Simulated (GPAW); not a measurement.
# A GW run on RbCl (Pm-3m) in GPAW, with inputs changed

A base run on RbCl (Pm-3m), then changed inputs.

Program: GPAW 26.7.0. Level of theory: LDA and many-body steps on it, plane waves. Results are calculated unless marked as measured.

## (1) Starting point

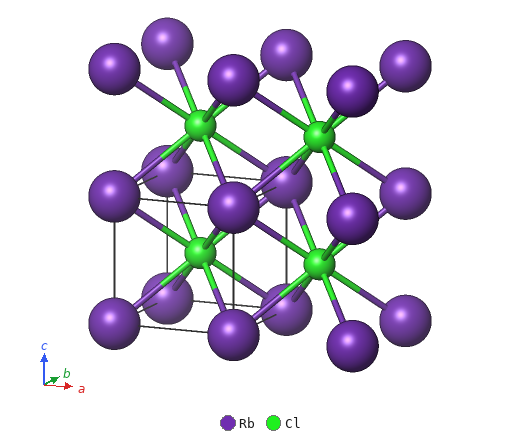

The cell as given, slightly off an axis (rubidium purple, chlorine green). 2×1×2 cells are drawn. Some periodic images of atoms are drawn too.

As a file:

```xyz
2
Lattice="3.9360 0.0000 0.0000 0.0000 3.9360 0.0000 0.0000 0.0000 3.9360" Properties=species:S:1:pos:R:3 pbc="T T T"
Rb    0.0000    0.0000    0.0000
Cl    1.9680    1.9680    1.9680
```

The cell and positions are those that the Materials Project relaxed with its own functionals (PBE, PBE+U or r2SCAN), kept fixed. This is not the form that RbCl usually takes at ambient conditions.

## (2) Base

This step: GPAW 26.7.0; G0W0 on LDA, plane waves, PAW.

Now the one-shot GW correction: screening in the RPA, then the self-energy of the levels asked for.

Input file run.py:

```python
import json
import numpy as np
from gpaw.mpi import world
from gpaw.response.g0w0 import G0W0

gw = G0W0('full.gpw',
    filename='gw',
    kpts=[0, 7],
    bands=(6, 10),
    ecut=60,
    nbands=64,
    integrate_gamma='WS',
    ppa=True)
gw.calculate()
res = {mode: {k: v for k, v in r.items() if k != 'sigma_eskwn'}
       for mode, r in gw.all_results.items()}

if world.rank == 0:
    with open('result.json', 'w') as f:
        json.dump(res, f, default=lambda x: x.tolist())
```

The run is started by

```sh
mpirun -n 4 gpaw python run.py
```

Numbers of over 12 decimals in the logs are rounded to 6 here.

Log:

```text
Using integrator: PointIntegrator
FrequencyGridDescriptor(from 0.000+0.000j to 0.000+27.211j eV, 2 points)
Nonperiodic BCs:  [False False False]
Using integrator: PointIntegrator
FrequencyGridDescriptor(from 0.000+0.000j to 0.000+27.211j eV, 2 points)
Nonperiodic BCs:  [False False False]
  ___  _ _ _
 |   || | | |
 | | || | | |
 |__ ||_____|
 |___|

BZ k-points: Symmetries present (total): 48

  [... matrices ...]
64 k-points: 4 x 4 x 4 Monkhorst-Pack grid + [1/8,1/8,1/8]
10 k-points in the irreducible part of the Brillouin zone
       k-points in crystal coordinates                weights
   0:     0.00000000    0.00000000    0.00000000          1/64
   1:     0.25000000    0.00000000    0.00000000          6/64
   2:     0.25000000    0.25000000    0.00000000         12/64
   3:     0.25000000    0.25000000    0.25000000          8/64
   4:     0.50000000    0.00000000    0.00000000          3/64
   5:     0.50000000    0.25000000    0.00000000         12/64
   6:     0.50000000    0.25000000    0.25000000         12/64
   7:     0.50000000    0.50000000    0.00000000          3/64
   8:     0.50000000    0.50000000    0.25000000          6/64
   9:     0.50000000    0.50000000    0.50000000          1/64

Distributing spins, k-points and bands (1 x 2 x 4) over 4 processes
Number of blocks: 1

Quasi particle states:
k-points (IBZ indices): [0, 7]
Band range: (6, 10)
  [... matrices ...]
Computational parameters:
Plane wave cut-off: 60 eV
Number of bands: 64
Coulomb cutoff: None
Broadening: 0.1 eV

fxc modes: GW
Kernel: RPA
Using Godby-Needs plasmon-pole approximation:
  Fitting energy: i*E0, E0 = 1.000 Hartree
Summing all q:

Calculating screened Coulomb potential
No Coulomb truncation
FrequencyGridDescriptor(from 0.000+0.000j to 0.000+27.211j eV, 2 points)
Removing empty qpoint cache files...

Calculating chi0 body with:
    Ground state adapter containing:
    Number of spins: 1
    Number of kpoints: 64
    Number of irreducible kpoints: 10
    Number of completely occupied states: 8
    Number of partially occupied states: 8
    Occupied states memory: 0.9765625 M / cpu

    Linear response parametrization:
    q_c: [0.0, 0.0, 0.0]
    Number of frequency points: 2
    Planewave cutoff: 60.0
    Number of bands: 64
    Number of planewaves: 81
    Broadening (eta): 1e-06
    comm.size: 4
    kncomm.size: 4
    blockcomm.size: 1

    Memory estimate of potentially large arrays:
        chi0_wGG: 0.200226 M / cpu
Integrating chi0 body.

Symmetries of q_c:
    Direct symmetries (Uq -> q): 48
    Indirect symmetries (TUq -> q): 0
In total 48 allowed symmetries.

  [... matrices ...]
10 groups of equivalent kpoints. 84.375% reduction.

Integral kind: response function
Integrating chi0 head and wings.

Symmetries of q_c:
    Direct symmetries (Uq -> q): 48
    Indirect symmetries (TUq -> q): 0
In total 48 allowed symmetries.

  [... matrices ...]
10 groups of equivalent kpoints. 84.375% reduction.

Integral kind: response function wings

Calculating chi0 body with:
    Ground state adapter containing:
    Number of spins: 1
    Number of kpoints: 64
    Number of irreducible kpoints: 10
    Number of completely occupied states: 8
    Number of partially occupied states: 8
    Occupied states memory: 0.9765625 M / cpu

    Linear response parametrization:
[... the further q-points ...]

Results:
f:      Occupation numbers
eps:     KS-eigenvalues [eV]
vxc:     KS vxc [eV]
exx:     Exact exchange [eV]
sigma:   Self-energies [eV]
dsigma:  Self-energy derivatives
Z:       Renormalization factors
qp:      QP-energies [eV]

k-point 0 (0): (0.000, 0.000, 0.000)                GW
band       f     eps     vxc     exx   sigma  dsigma       Z      qp
                                                                   GW
   6   1.000   0.812 -16.614 -20.778   2.550  -0.252   0.799  -0.476
   7   1.000   0.812 -16.614 -20.778   2.550  -0.252   0.799  -0.477
   8   0.000   5.436 -10.061  -5.418  -3.115  -0.151   0.869   6.763
   9   0.000   6.837  -8.746  -3.985  -2.995  -0.147   0.872   8.375

k-point 1 (7): (0.500, 0.500, 0.000)                GW
band       f     eps     vxc     exx   sigma  dsigma       Z      qp
                                                                   GW
   6   1.000   0.044 -15.788 -20.183   2.640  -0.271   0.787  -1.336
   7   1.000   0.909 -16.642 -20.804   2.552  -0.251   0.799  -0.378
   8   0.000   6.747  -9.054  -4.252  -3.078  -0.148   0.871   8.250
   9   0.000   7.548  -9.753  -4.853  -3.045  -0.151   0.869   9.160
```

The job ended after 11 s (4 MPI ranks of Arm Neoverse V1, shared host; peak memory 0.96 GiB; 43 s of CPU time).

This step gave:

| Item | Value |
| --- | --- |
| G0W0 gap on the points computed | 7.141 eV |
| least direct G0W0 gap on the computed points | 7.239 eV |
| Z at the valence top | 0.7993 |
| Z at the conduction bottom | 0.8688 |
| starting gap on the mesh | 4.527 eV |
| k of the valence top | 0.5, 0.5, 0 |
| k of the conduction bottom | 0, 0, 0 |

The gap on the mesh goes from 4.53 eV to 7.14 eV, a correction of +2.61 eV.

## (3) Low response cutoff

Edit run.py of step 2 so:

```diff
@@ -9,4 +9,4 @@
     bands=(6, 10),
-    ecut=60,
-    nbands=64,
+    ecut=30,
+    nbands=99,
     integrate_gamma='WS',
```

The run is started by

```sh
mpirun -n 4 gpaw python run.py
```

Log:

```text
Using integrator: PointIntegrator
FrequencyGridDescriptor(from 0.000+0.000j to 0.000+27.211j eV, 2 points)
Nonperiodic BCs:  [False False False]
Using integrator: PointIntegrator
FrequencyGridDescriptor(from 0.000+0.000j to 0.000+27.211j eV, 2 points)
Nonperiodic BCs:  [False False False]
  ___  _ _ _
 |   || | | |
 | | || | | |
 |__ ||_____|
 |___|

BZ k-points: Symmetries present (total): 48

  [... matrices ...]
64 k-points: 4 x 4 x 4 Monkhorst-Pack grid + [1/8,1/8,1/8]
10 k-points in the irreducible part of the Brillouin zone
       k-points in crystal coordinates                weights
   0:     0.00000000    0.00000000    0.00000000          1/64
   1:     0.25000000    0.00000000    0.00000000          6/64
   2:     0.25000000    0.25000000    0.00000000         12/64
[...]
8:     0.50000000    0.50000000    0.25000000          6/64
   9:     0.50000000    0.50000000    0.50000000          1/64

Distributing spins, k-points and bands (1 x 2 x 4) over 4 processes
Number of blocks: 1

Quasi particle states:
k-points (IBZ indices): [0, 7]
Band range: (6, 10)
  [... matrices ...]
Computational parameters:
Plane wave cut-off: 30 eV
Number of bands: 99
Coulomb cutoff: None
Broadening: 0.1 eV

fxc modes: GW
Kernel: RPA
Using Godby-Needs plasmon-pole approximation:
  Fitting energy: i*E0, E0 = 1.000 Hartree
Summing all q:

Calculating screened Coulomb potential
No Coulomb truncation
FrequencyGridDescriptor(from 0.000+0.000j to 0.000+27.211j eV, 2 points)
Removing empty qpoint cache files...

Calculating chi0 body with:
    Ground state adapter containing:
    Number of spins: 1
    Number of kpoints: 64
    Number of irreducible kpoints: 10
    Number of completely occupied states: 8
    Number of partially occupied states: 8
[...]
Number of frequency points: 2
    Planewave cutoff: 30.0
    Number of bands: 99
    Number of planewaves: 27
    Broadening (eta): 1e-06
    comm.size: 4
    kncomm.size: 4
    blockcomm.size: 1

    Memory estimate of potentially large arrays:
        chi0_wGG: 0.022247 M / cpu
Integrating chi0 body.

Symmetries of q_c:
    Direct symmetries (Uq -> q): 48
    Indirect symmetries (TUq -> q): 0
In total 48 allowed symmetries.

  [... matrices ...]
10 groups of equivalent kpoints. 84.375% reduction.

Integral kind: response function
Integrating chi0 head and wings.

Symmetries of q_c:
    Direct symmetries (Uq -> q): 48
    Indirect symmetries (TUq -> q): 0
In total 48 allowed symmetries.

  [... matrices ...]
10 groups of equivalent kpoints. 84.375% reduction.

Integral kind: response function wings

Calculating chi0 body with:
    Ground state adapter containing:
    Number of spins: 1
    Number of kpoints: 64
    Number of irreducible kpoints: 10
    Number of completely occupied states: 8
    Number of partially occupied states: 8
    Occupied states memory: 0.9765625 M / cpu

    Linear response parametrization:
[... the further q-points ...]

Results:
f:      Occupation numbers
eps:     KS-eigenvalues [eV]
vxc:     KS vxc [eV]
exx:     Exact exchange [eV]
sigma:   Self-energies [eV]
dsigma:  Self-energy derivatives
Z:       Renormalization factors
qp:      QP-energies [eV]

k-point 0 (0): (0.000, 0.000, 0.000)                GW
band       f     eps     vxc     exx   sigma  dsigma       Z      qp
                                                                   GW
   6   1.000   0.812 -16.614 -20.778   2.663  -0.233   0.811  -0.405
   7   1.000   0.812 -16.614 -20.778   2.663  -0.233   0.811  -0.405
   8   0.000   5.436 -10.061  -5.418  -3.292  -0.150   0.869   6.609
[...]
k-point 1 (7): (0.500, 0.500, 0.000)                GW
band       f     eps     vxc     exx   sigma  dsigma       Z      qp
                                                                   GW
[...]
8   0.000   6.747  -9.054  -4.252  -3.261  -0.150   0.870   8.088
   9   0.000   7.548  -9.753  -4.853  -3.227  -0.155   0.866   8.996
```

It took 19 s on 4 MPI ranks; peak memory 1 GiB; 75 s of CPU time.

Numbers from this step:

```
G0W0 gap on the points computed              : 6.910 eV
least direct G0W0 gap on the computed points : 7.014 eV
Z at the valence top                         : 0.8120
Z at the conduction bottom                   : 0.8692
starting gap on the mesh                     : 4.527 eV
k of the valence top                         : 0.5, 0.5, 0
k of the conduction bottom                   : 0, 0, 0
```

## (4) Response cutoff of 2 eV

Edit run.py of step 3 so:

```diff
@@ -9,4 +9,4 @@
     bands=(6, 10),
-    ecut=30,
-    nbands=99,
+    ecut=2,
+    nbands=28,
     integrate_gamma='WS',
```

The run is started by

```sh
mpirun -n 4 gpaw python run.py
```

Log:

```text
Using integrator: PointIntegrator
FrequencyGridDescriptor(from 0.000+0.000j to 0.000+27.211j eV, 2 points)
Nonperiodic BCs:  [False False False]
Using integrator: PointIntegrator
FrequencyGridDescriptor(from 0.000+0.000j to 0.000+27.211j eV, 2 points)
Nonperiodic BCs:  [False False False]
  ___  _ _ _
 |   || | | |
 | | || | | |
 |__ ||_____|
 |___|

BZ k-points: Symmetries present (total): 48

  [... matrices ...]
64 k-points: 4 x 4 x 4 Monkhorst-Pack grid + [1/8,1/8,1/8]
10 k-points in the irreducible part of the Brillouin zone
       k-points in crystal coordinates                weights
   0:     0.00000000    0.00000000    0.00000000          1/64
   1:     0.25000000    0.00000000    0.00000000          6/64
   2:     0.25000000    0.25000000    0.00000000         12/64
[...]
8:     0.50000000    0.50000000    0.25000000          6/64
   9:     0.50000000    0.50000000    0.50000000          1/64

Distributing spins, k-points and bands (1 x 2 x 4) over 4 processes
Number of blocks: 1

Quasi particle states:
k-points (IBZ indices): [0, 7]
Band range: (6, 10)
  [... matrices ...]
Computational parameters:
Plane wave cut-off: 2 eV
Number of bands: 28
Coulomb cutoff: None
Broadening: 0.1 eV

fxc modes: GW
Kernel: RPA
Using Godby-Needs plasmon-pole approximation:
  Fitting energy: i*E0, E0 = 1.000 Hartree
Summing all q:

Calculating screened Coulomb potential
No Coulomb truncation
FrequencyGridDescriptor(from 0.000+0.000j to 0.000+27.211j eV, 2 points)
Removing empty qpoint cache files...

Calculating chi0 body with:
    Ground state adapter containing:
    Number of spins: 1
    Number of kpoints: 64
    Number of irreducible kpoints: 10
    Number of completely occupied states: 8
    Number of partially occupied states: 8
    Occupied states memory: 0.9765625 M / cpu

    Linear response parametrization:
    q_c: [0.0, 0.0, 0.0]
    Number of frequency points: 2
    Planewave cutoff: 2.0
    Number of bands: 28
    Number of planewaves: 1
    Broadening (eta): 1e-06
    comm.size: 4
    kncomm.size: 4
    blockcomm.size: 1

    Memory estimate of potentially large arrays:
        chi0_wGG: 3.0517578125e-05 M / cpu
Integrating chi0 body.

Symmetries of q_c:
    Direct symmetries (Uq -> q): 48
    Indirect symmetries (TUq -> q): 0
In total 48 allowed symmetries.

  [... matrices ...]
10 groups of equivalent kpoints. 84.375% reduction.

Integral kind: response function
Integrating chi0 head and wings.

Symmetries of q_c:
    Direct symmetries (Uq -> q): 48
    Indirect symmetries (TUq -> q): 0
In total 48 allowed symmetries.

  [... matrices ...]
10 groups of equivalent kpoints. 84.375% reduction.

Integral kind: response function wings

Calculating chi0 body with:
    Ground state adapter containing:
    Number of spins: 1
    Number of kpoints: 64
    Number of irreducible kpoints: 10
    Number of completely occupied states: 8
    Number of partially occupied states: 8
    Occupied states memory: 0.9765625 M / cpu

    Linear response parametrization:
    q_c: [0.25, 0.0, 0.0]
    Number of frequency points: 2
    Planewave cutoff: 2.0
    Number of bands: 28
    Number of planewaves: 1
    Broadening (eta): 1e-06
    comm.size: 4
    kncomm.size: 4
    blockcomm.size: 1

    Memory estimate of potentially large arrays:
        chi0_wGG: 3.0517578125e-05 M / cpu
Integrating chi0 body.

Symmetries of q_c:
    Direct symmetries (Uq -> q): 8
    Indirect symmetries (TUq -> q): 0
In total 8 allowed symmetries.

  [... matrices ...]
24 groups of equivalent kpoints. 62.5% reduction.

Integral kind: response function

[... 3 further calls ...]

--- the script ended with ---
ValueError: zero-size array to reduction operation maximum which has no identity
```

The job ended after 15 s (4 MPI ranks; peak memory 0.92 GiB).

The run stopped with an error after 15 s.

The program's words: ValueError: zero-size array to reduction operation maximum which has no identity

The fault put into this input: response cutoff of 2 eV.

## (5) The runs together

Times are wall times on 4 MPI ranks of Arm Neoverse V1, shared host, good to a factor of about two.

| run | mesh | bands | screening cutoff (eV) | DFT gap (eV) | gap on the mesh (eV) | direct (eV) | time |
| --- | --- | --- | --- | --- | --- | --- | --- |
| base | 4×4×4 | 64 | 60 | 4.527 | 7.141 | 7.239 | 11 s |
| low response cutoff | 4×4×4 | 99 | 30 | 4.527 | 6.910 | 7.014 | 19 s |

## (6) Outcome

| Item | Value |
| --- | --- |
| base | 7.141 eV |
| low response cutoff | 6.910 eV |
| known limits | not at the basis limit; no spin-orbit coupling; coarse k mesh |

What this shows: Low response cutoff: −0.230 eV against base (keys changed: ecut_chi and nbands; the shift is their joint effect). Bands and cutoff are finite, so the gap is not at the basis limit. The miss can reach some tenths of an eV and take either sign; the mesh is an error of its own. These stock PAW sets were not made for GW. In the G0W0 runs levels were corrected at 2 k points alone, so a gap called «on the mesh» is the least over those, and an edge elsewhere would be missed. The 4×4×4 mesh is coarse for this cell, which bears on the long-range parts of exchange and screening. The many-body steps are scalar-relativistic: spin-orbit coupling is not in them.

[Paths, hosts, dates, memory and timing lines, banners, echoed tables and standing remarks are left out of the program output.]

[Logs are printed without paths, hosts, clocks, repeated set-up lines and the standing remarks that a program may print on its own settings, such as how far it seeks lower states.]

[Runs of the session that timed out or met a known fault of the program may be left out.]

[Hosts, paths, dates, database ids (printed as entryN), source tags and the programs' standing remarks are cut or masked in the printed files.]
